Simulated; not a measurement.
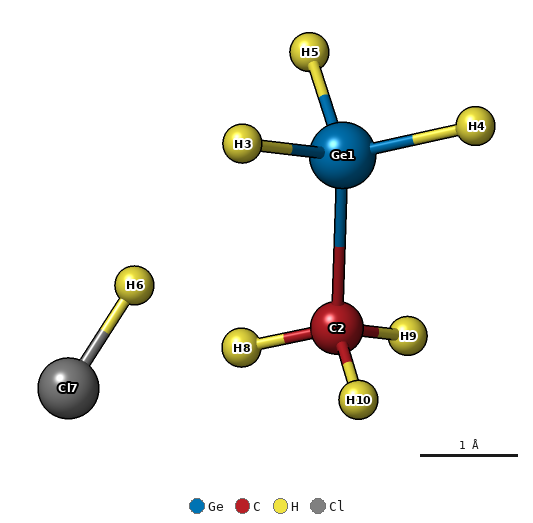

*The starting structure (ball-and-stick view, seen at a tilt; atoms are numbered from 1 in the order of the input). Sticks mark near contacts.*

**Run report: CH₇ClGe, nudged elastic band**

CH₇ClGe, computed with RKS PBE0-D4/def2-SVP.

Figures and captions count atoms from 1; the log counts them from 0 in places.

**What the program printed**
```
Functional definition: PBE0
  name "PBE0"
  cite "Adamo & Barone, J. Chem. Phys. 110, 6158 (1999) doi:10.1063/1.478522"
  cite "Perdew, Burke & Ernzerhof, Phys. Rev. Lett. 77, 3865 (1996) doi:10.1103/PhysRevLett.77.3865"
  parent pbe
  parameter a = 0.25
  parameter kappa = 0.804
  parameter beta = 0.06672455060314922
  exchange = (1 - a)*pbe_x(kappa = kappa, mu = beta*pi^2/3) + a*exact_x
  correlation = pbe_c(beta = beta)
1058 factors; integrals over basis functions are off by at most 3.0e-4 eV
mean field evaluation 1: about -70163.4963 eV, gradient 4.2e1 eV
mean field evaluation 2: about -70161.8678 eV, gradient 4.7e1 eV
mean field evaluation 4: about -70167.4436 eV, gradient 6.4e-1 eV
mean field evaluation 8: about -70167.4525 eV, gradient 2.5e-2 eV
mean field -70167.45253998 eV, -2578.6063196368 hartree, gradient 4.3e-5 eV, S^2 0.000000; 0 other end points of the search recorded, 0 dependent functions left out
the calculation of the forces begins
reference -70167.45256776 eV, -2578.6063206576 hartree; 31, 31 occupied and 68, 68 virtual orbitals, 1058 factors
1057 factors; integrals over basis functions are off by at most 1.3e-3 eV
mean field evaluation 16: about -70164.5841 eV, gradient 4.1e1 eV
mean field -70168.36706811 eV, -2578.6399279255 hartree, gradient 4.7e-5 eV, S^2 0.000000; 0 other end points of the search recorded, 0 dependent functions left out
[... from here on the field's lines of each further geometry are left out, up to the last ...]
WARN: NEB end point (image 0): max|allowed force component| = 2.654e-1 eV/Å (the criterion of neb.relax_end_points is 1.000e-2). That is over neb.f_tol: it is no minimum, so the barrier can be far off. Relax it first
WARN: NEB end point (image 6): max|allowed force component| = 2.948e-1 eV/Å (the criterion of neb.relax_end_points is 1.000e-2). That is over neb.f_tol: it is no minimum, so the barrier can be far off. Relax it first
NEB iter   1: max|band force component| = 4.092e0 eV/Å  barrier→ = 5.7696 eV  barrier← = 6.6697 eV  Δτ_max = 0.2000 Å  (181 SCF iters)
NEB iter   2: max|band force component| = 3.453e0 eV/Å  barrier→ = 4.4456 eV  barrier← = 5.3456 eV  Δτ_max = 0.2000 Å  (145 SCF iters)
NEB iter   3: max|band force component| = 1.020e1 eV/Å  barrier→ = 3.1168 eV  barrier← = 4.0169 eV  Δτ_max = 0.1020 Å  (141 SCF iters)
NEB iter   4: max|band force component| = 1.569e0 eV/Å  barrier→ = 2.7538 eV  barrier← = 3.6539 eV  Δτ_max = 0.2000 Å  (137 SCF iters)
NEB iter   5: max|band force component| = 4.346e0 eV/Å  barrier→ = 2.2823 eV  barrier← = 3.1824 eV  Δτ_max = 0.1003 Å  (135 SCF iters)
NEB iter   6: max|band force component| = 1.459e0 eV/Å  barrier→ = 2.1315 eV  barrier← = 3.0316 eV  Δτ_max = 0.2000 Å  (131 SCF iters)
NEB iter   7: max|band force component| = 8.502e-1 eV/Å  barrier→ = 1.8701 eV  barrier← = 2.7702 eV  Δτ_max = 0.2000 Å  (131 SCF iters)
NEB iter   8: max|band force component| = 5.960e-1 eV/Å  barrier→ = 1.5205 eV  barrier← = 2.4206 eV  Δτ_max = 0.2000 Å  (130 SCF iters)
NEB iter   9: max|band force component| = 1.236e0 eV/Å  barrier→ = 1.2903 eV  barrier← = 2.1904 eV  Δτ_max = 0.1020 Å  (132 SCF iters)
NEB iter  10: max|band force component| = 8.150e-1 eV/Å  barrier→ = 1.3448 eV  barrier← = 2.2449 eV  CI = image 3  Δτ_max = 0.2000 Å  (133 SCF iters)
NEB iter  11: max|band force component| = 9.462e-1 eV/Å  barrier→ = 1.6883 eV  barrier← = 2.5884 eV  CI = image 3  Δτ_max = 0.2000 Å  (132 SCF iters)
NEB iter  12: max|band force component| = 8.909e-1 eV/Å  barrier→ = 1.8836 eV  barrier← = 2.7837 eV  CI = image 3  Δτ_max = 0.0992 Å  (139 SCF iters)
NEB iter  13: max|band force component| = 4.595e-1 eV/Å  barrier→ = 1.8131 eV  barrier← = 2.7132 eV  CI = image 3  Δτ_max = 0.0943 Å  (132 SCF iters)
NEB iter  14: max|band force component| = 2.107e-1 eV/Å  barrier→ = 1.7868 eV  barrier← = 2.6869 eV  CI = image 3  Δτ_max = 0.0699 Å  (129 SCF iters)
NEB iter  15: max|band force component| = 1.354e-1 eV/Å  barrier→ = 1.7763 eV  barrier← = 2.6764 eV  CI = image 3  Δτ_max = 0.0676 Å  (123 SCF iters)
NEB iter  16: max|band force component| = 1.214e-1 eV/Å  barrier→ = 1.7718 eV  barrier← = 2.6719 eV  CI = image 3  Δτ_max = 0.0340 Å  (124 SCF iters)
NEB iter  17: max|band force component| = 1.208e-1 eV/Å  barrier→ = 1.7680 eV  barrier← = 2.6681 eV  CI = image 3  Δτ_max = 0.0170 Å  (122 SCF iters)
NEB iter  18: max|band force component| = 1.076e-1 eV/Å  barrier→ = 1.7657 eV  barrier← = 2.6658 eV  CI = image 3  Δτ_max = 0.0170 Å  (117 SCF iters)
NEB iter  19: max|band force component| = 9.190e-2 eV/Å  barrier→ = 1.7636 eV  barrier← = 2.6637 eV  CI = image 3  Δτ_max = 0.0170 Å  (114 SCF iters)
NEB iter  20: max|band force component| = 7.619e-2 eV/Å  barrier→ = 1.7618 eV  barrier← = 2.6619 eV  CI = image 3  Δτ_max = 0.0341 Å  (119 SCF iters)
NEB iter  21: max|band force component| = 6.559e-2 eV/Å  barrier→ = 1.7591 eV  barrier← = 2.6592 eV  CI = image 3  Δτ_max = 0.0684 Å  (127 SCF iters)
NEB iter  22: max|band force component| = 1.061e-1 eV/Å  barrier→ = 1.7575 eV  barrier← = 2.6576 eV  CI = image 3  Δτ_max = 0.0683 Å  (126 SCF iters)
NEB iter  23: max|band force component| = 8.107e-2 eV/Å  barrier→ = 1.7575 eV  barrier← = 2.6576 eV  CI = image 3  Δτ_max = 0.1377 Å  (122 SCF iters)
NEB iter  24: max|band force component| = 7.976e-2 eV/Å  barrier→ = 1.7576 eV  barrier← = 2.6577 eV  CI = image 3  Δτ_max = 0.1372 Å  (119 SCF iters)
NEB iter  25: max|band force component| = 1.265e-1 eV/Å  barrier→ = 1.7575 eV  barrier← = 2.6576 eV  CI = image 3  Δτ_max = 0.0683 Å  (120 SCF iters)
NEB iter  26: max|band force component| = 1.090e-1 eV/Å  barrier→ = 1.7575 eV  barrier← = 2.6576 eV  CI = image 3  Δτ_max = 0.0683 Å  (110 SCF iters)
NEB iter  27: max|band force component| = 6.013e-2 eV/Å  barrier→ = 1.7574 eV  barrier← = 2.6575 eV  CI = image 3  Δτ_max = 0.0900 Å  (106 SCF iters)
the calculation of the forces begins
reference -70168.31204670 eV, -2578.6379059259 hartree; 31, 31 occupied and 68, 68 virtual orbitals, 1057 factors
these checks for a lower state are left out or cut short: stability, starts, cluster_reference, orbital_swaps, neighbouring_geometries, increment
1057 factors; integrals over basis functions are off by at most 1.3e-3 eV
mean field -70168.36221134 eV, -2578.6397494426 hartree, gradient 7.9e-7 eV, S^2 0.000000; 0 other end points of the search recorded, 0 dependent functions left out
the calculation of the forces begins
reference -70168.36223956 eV, -2578.6397504795 hartree; 31, 31 occupied and 68, 68 virtual orbitals, 1057 factors
NEB iter  28: max|band force component| = 3.970e-2 eV/Å  barrier→ = 1.7574 eV  barrier← = 2.6575 eV  CI = image 3  Δτ_max = 0.0000 Å  (925 SCF iters)
```

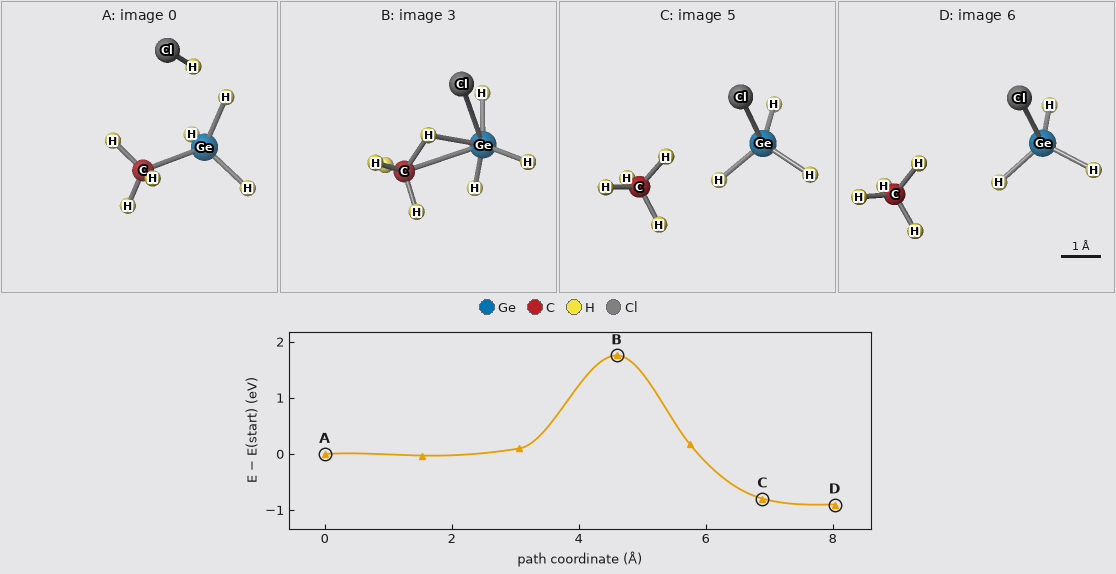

*Images of the last band (counted from 0; ball-and-stick, seen at a tilt) above the energy along the path; the line is a cubic interpolation that uses the forces.*

The highest image is number 3, 1.757 eV above the start and 2.658 eV above the end (the climbing image); the end lies 0.900 eV below the start. The path is 8.03 Å long. The band converged in 28 iterations. The end points carry forces over 0.1 eV/Å, so they aren't fully relaxed minima and the barriers are approximate.

```
WARN: NEB end point (image 0): the path dips 0.027823 eV below it before the top, so the barrier from the dip is that much higher. The path crosses a lower well, or the end point is a saddle point, which neb.relax_end_points tests for
Total energy: -70165.82787167 eV, -2578.5466141774 hartree
Atom 0 at    -0.328790     0.656117    -0.883155 Å, force    -0.000170    -0.000737     0.000133 eV/Å
Atom 1 at     0.175614    -0.983291     0.584426 Å, force     0.003953     0.001231     0.000260 eV/Å
Atom 2 at    -1.575128     1.460270    -0.527191 Å, force    -0.001149     0.000807     0.000152 eV/Å
Atom 3 at     0.880374     1.272184    -1.579637 Å, force     0.001000     0.000706    -0.000808 eV/Å
Atom 4 at    -0.800647    -0.536402    -1.770856 Å, force     0.000111     0.000321     0.000158 eV/Å
Atom 5 at     0.379119     0.228411     0.848458 Å, force     0.000786     0.000804    -0.000638 eV/Å
Atom 6 at     0.683170     1.925772     1.251619 Å, force    -0.000797    -0.000930    -0.000255 eV/Å
Atom 7 at    -0.842433    -1.391098     0.597583 Å, force    -0.001012    -0.000988     0.000390 eV/Å
Atom 8 at     0.828702    -1.515256    -0.118131 Å, force    -0.001428    -0.000576    -0.000389 eV/Å
Atom 9 at     0.600018    -1.116704     1.596784 Å, force    -0.001293    -0.000638     0.000997 eV/Å
Dipole moment:    -0.247502    -0.766875    -0.441447 e Å
```

**The last band as extended XYZ (Å, eV, eV/Å)**
```
10
Properties=species:S:1:pos:R:3:forces:R:3 image=0 energy=-70167.58529
Ge   -0.1618   -0.0547   -1.1614   -0.0022   0.0143   0.0298
C     0.5708   -0.9957    0.3801   -0.1188   0.1543  -0.2456
H    -0.7741    1.2977   -0.7170   -0.0054   0.0122   0.0054
H     0.9293    0.2586   -2.1980    0.0281   0.0049  -0.0212
H    -1.2840   -0.8640   -1.8315   -0.0249  -0.0221  -0.0124
H    -0.7518    1.8319    1.1161   -0.0186  -0.0170  -0.1712
Cl   -0.6665    2.0609    2.3784    0.0301  -0.0140   0.1445
H    -0.2127   -1.1914    1.1127   -0.2168  -0.0416   0.2139
H     1.0027   -1.9462    0.0645    0.1206  -0.2654  -0.0868
H     1.3481   -0.3971    0.8559    0.2080   0.1743   0.1436
10
Properties=species:S:1:pos:R:3:forces:R:3 image=1 energy=-70167.61312
Ge   -0.2685    0.0154   -1.0781   -0.0018   0.0018   0.0006
C     0.3977   -1.1550    0.3299   -0.0029   0.0017   0.0015
H    -1.2086    1.0896   -0.4730   -0.0075  -0.0033  -0.0018
H     0.8854    0.7504   -1.7835   -0.0022   0.0064   0.0049
H    -1.0875   -0.7654   -2.1229    0.0058  -0.0012  -0.0019
H    -0.5524    1.9940    1.1647    0.0108  -0.0115   0.0041
Cl    0.2530    2.2154    2.1488    0.0037   0.0038  -0.0106
H    -0.4327   -1.7013    0.7997   -0.0021  -0.0013  -0.0020
H     1.1073   -1.8846   -0.0858    0.0010   0.0034   0.0012
H     0.9063   -0.5585    1.1002   -0.0047   0.0003   0.0040
10
Properties=species:S:1:pos:R:3:forces:R:3 image=2 energy=-70167.48612
Ge   -0.3523    0.2056   -1.0433   -0.0018  -0.0622  -0.0209
C     0.1746   -1.0697    0.3594   -0.0107  -0.0213  -0.0434
H    -1.5074    1.1112   -0.5765    0.0273  -0.0300   0.0115
H     0.8302    1.0767   -1.4982   -0.0007  -0.0351   0.0147
H    -0.8397   -0.6506   -2.2239   -0.0278   0.0025  -0.0721
H     0.2385    1.0867    1.4597   -0.0136   0.1282   0.0984
Cl    0.6130    2.3033    1.6646    0.0266   0.0476   0.0753
H    -0.7052   -1.6599    0.6528    0.0064  -0.0352   0.0066
H     0.9243   -1.7504   -0.0688   -0.0058  -0.0514  -0.0073
H     0.6238   -0.6529    1.2741    0.0001   0.0567  -0.0629
10
Properties=species:S:1:pos:R:3:forces:R:3 image=3 energy=-70165.82785
Ge   -0.3288    0.6561   -0.8832   -0.0002  -0.0007   0.0001
C     0.1756   -0.9833    0.5844    0.0040   0.0012   0.0003
H    -1.5751    1.4603   -0.5272   -0.0011   0.0008   0.0002
H     0.8804    1.2722   -1.5796    0.0010   0.0007  -0.0008
H    -0.8006   -0.5364   -1.7709    0.0001   0.0003   0.0002
H     0.3791    0.2284    0.8485    0.0008   0.0008  -0.0006
Cl    0.6832    1.9258    1.2516   -0.0008  -0.0009  -0.0003
H    -0.8424   -1.3911    0.5976   -0.0010  -0.0010   0.0004
H     0.8287   -1.5153   -0.1181   -0.0014  -0.0006  -0.0004
H     0.6000   -1.1167    1.5968   -0.0013  -0.0006   0.0010
10
Properties=species:S:1:pos:R:3:forces:R:3 image=4 energy=-70167.40380
Ge   -0.2902    1.1146   -0.9105    0.0697   0.5800  -0.0709
C     0.2062   -1.2376    0.7751    0.0747  -0.2963   0.2371
H    -1.6067    1.8510   -0.7109   -0.1381   0.3642  -0.3615
H     0.8034    1.5152   -1.8916   -0.1347   0.3567  -0.3570
H    -0.7125   -0.3092   -1.3687    0.2499   0.1458   0.4705
H     0.3928   -0.1639    0.8582   -0.0405  -0.4512   0.0379
Cl    0.7264    1.9256    0.9338   -0.1857   0.0841  -0.4054
H    -0.8709   -1.4322    0.6933    0.0508  -0.1210   0.1061
H     0.7365   -1.6525   -0.0918    0.0242  -0.1075   0.1129
H     0.6149   -1.6110    1.7130    0.0296  -0.5549   0.2303
10
Properties=species:S:1:pos:R:3:forces:R:3 image=5 energy=-70168.37923
Ge   -0.3010    1.4387   -1.0651    0.0222   0.0818  -0.0395
C     0.2248   -1.4887    0.9275   -0.0191  -0.0513   0.0222
H    -1.5413    2.3293   -1.1205   -0.0427   0.1171  -0.1156
H     0.7159    1.6902   -2.1814   -0.0418   0.0852  -0.0887
H    -0.7130   -0.0366   -1.0425    0.0414   0.0664   0.0727
H     0.4843   -0.4345    1.0720    0.0390  -0.0729   0.0683
Cl    0.7172    2.0031    0.7723   -0.0368   0.0422  -0.0511
H    -0.8668   -1.5826    0.8426    0.0212  -0.0723   0.0518
H     0.6934   -1.8592    0.0054    0.0187  -0.0539   0.0411
H     0.5865   -2.0595    1.7896   -0.0020  -0.1422   0.0388
10
Properties=species:S:1:pos:R:3:forces:R:3 image=6 energy=-70168.48539
Ge   -0.3440    1.7384   -1.2475   -0.0579  -0.0152  -0.0853
C     0.2532   -1.7742    1.1179    0.0076   0.0098   0.0085
H    -1.6015    2.6092   -1.1631   -0.0413   0.0147  -0.0178
H     0.4949    2.0734   -2.4847    0.0051   0.0029  -0.0468
H    -0.6776    0.2461   -1.1716   -0.0180  -0.0401  -0.0125
H     0.6160   -0.7620    1.2945    0.0922   0.2867   0.0325
Cl    0.8630    2.2082    0.4769    0.1114   0.0215   0.1679
H    -0.8364   -1.7715    1.0897   -0.2948   0.0004  -0.0083
H     0.6403   -2.1397    0.1668    0.1040  -0.0990  -0.2576
H     0.5921   -2.4281    1.9211    0.0918  -0.1815   0.2194
```

This output came from the following input.

**Input**
```yaml
crystal:
  periodic: [false, false, false]
  atoms:
    - {symbol: Ge, position_ang: [-0.161817, -0.054670, -1.161402]}
    - {symbol: C, position_ang: [0.570796, -0.995718, 0.380088]}
    - {symbol: H, position_ang: [-0.774052, 1.297684, -0.716961]}
    - {symbol: H, position_ang: [0.929304, 0.258573, -2.198024]}
    - {symbol: H, position_ang: [-1.283980, -0.863997, -1.831454]}
    - {symbol: H, position_ang: [-0.751787, 1.831928, 1.116054]}
    - {symbol: Cl, position_ang: [-0.666522, 2.060914, 2.378433]}
    - {symbol: H, position_ang: [-0.212676, -1.191432, 1.112732]}
    - {symbol: H, position_ang: [1.002671, -1.946200, 0.064518]}
    - {symbol: H, position_ang: [1.348062, -0.397080, 0.855916]}
basis:
  gaussian: {orbitals: def2-SVP}
hamiltonian: {xc: pbe0, dispersion: d4}
neb:
  images: 5
  climbing: true
  max_iterations: 40
  initial_path: idpp
  final_atoms:
    - {symbol: Ge, position_ang: [-0.735528, 1.320559, -1.552970]}
    - {symbol: C, position_ang: [0.702829, -1.400977, 1.415968]}
    - {symbol: H, position_ang: [-2.222646, 1.536234, -1.850790]}
    - {symbol: H, position_ang: [0.153933, 1.922905, -2.645111]}
    - {symbol: H, position_ang: [-0.412045, -0.154870, -1.303342]}
    - {symbol: H, position_ang: [0.547356, -0.325249, 1.493417]}
    - {symbol: Cl, position_ang: [-0.298928, 2.384402, 0.271504]}
    - {symbol: H, position_ang: [-0.242306, -1.890188, 1.180476]}
    - {symbol: H, position_ang: [1.425891, -1.609139, 0.627355]}
    - {symbol: H, position_ang: [1.081444, -1.783678, 2.363394]}
```

Launch command:
```bash
dft run in.yaml --threads 3 --pin off --events-out ev --progress --plain --max-ram 6092MiB
```

**Summary**

```json
{"quantity": "outcome", "value": "converged"}
{"quantity": "highest image above the start", "value": "1.757 eV"}
{"quantity": "highest image above the end", "value": "2.658 eV"}
{"quantity": "dipole moment (one image of the band)", "value": "4.41 D"}
{"quantity": "hardware", "value": "3 CPU threads, shared host"}
{"quantity": "wall time", "value": "5.3 min (CPU time 13 min)"}
{"quantity": "peak memory", "value": "0.51 GiB"}
```

Hardware: 3 threads of Intel Xeon at 2.3 GHz. The machine was shared with other jobs. The program was a development build.
